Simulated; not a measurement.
# Vibrational modes of BiTeI

BiTeI (space group P3m1, No. 156). Drawn is one of the zone-centre modes. The arrows give direction and relative size of each atom's displacement. Modes computed with LDA by linear response (a plane-wave cutoff of 420 eV and 9 × 9 × 4 k-points), at the computed lattice constants.

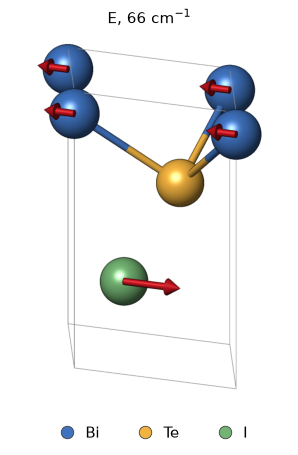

The E mode at 66 cm⁻¹ is twofold, so the motion can also point elsewhere; in it I has 67 % of the kinetic energy.

Run time: 36 s on 8 threads of AMD EPYC 7R43 (Zen 3), shared host (DFPT phonons, LDA, BiTeI, 3 atoms, k-mesh 9×9×4, cutoff 420 eV).
